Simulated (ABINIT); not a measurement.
# The band structure of BaO₂

BaO₂, tetragonal, space group I4/mmm (No. 139), a = 3.802 Å and c = 6.779 Å. The bands below were taken from an LDA calculation by ABINIT (a plane-wave cutoff of 980 eV). Dots are the computed points. Zero is the top of the valence band.

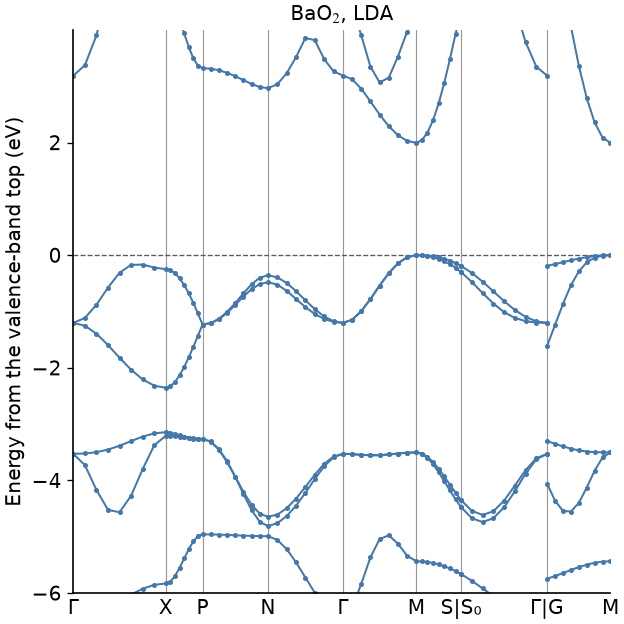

Both band edges lie at M on this path. The smallest gap on the path, 2.00 eV, is a vertical one to within 0.01 eV. The top valence bands (2 of them) reach down to −2.4 eV. Gaps from LDA tend to fall short of measured ones, often by a third or more. Spin–orbit coupling isn't included.

Wall times in the study that this comes from, which may hold more runs than are used here (ABINIT, LDA, BaO2, 3 atoms, cutoff 36 Ha), all on 4 MPI ranks of Intel Xeon 6975P-C (Granite Rapids), shared host:

| run | k-mesh | wall time |
| --- | --- | --- |
| SCF | 8×8×8 | 25 s |
| bands | – | 16 s |

Each time is that of one step. Some steps read the files of earlier runs, which need not all be listed here.
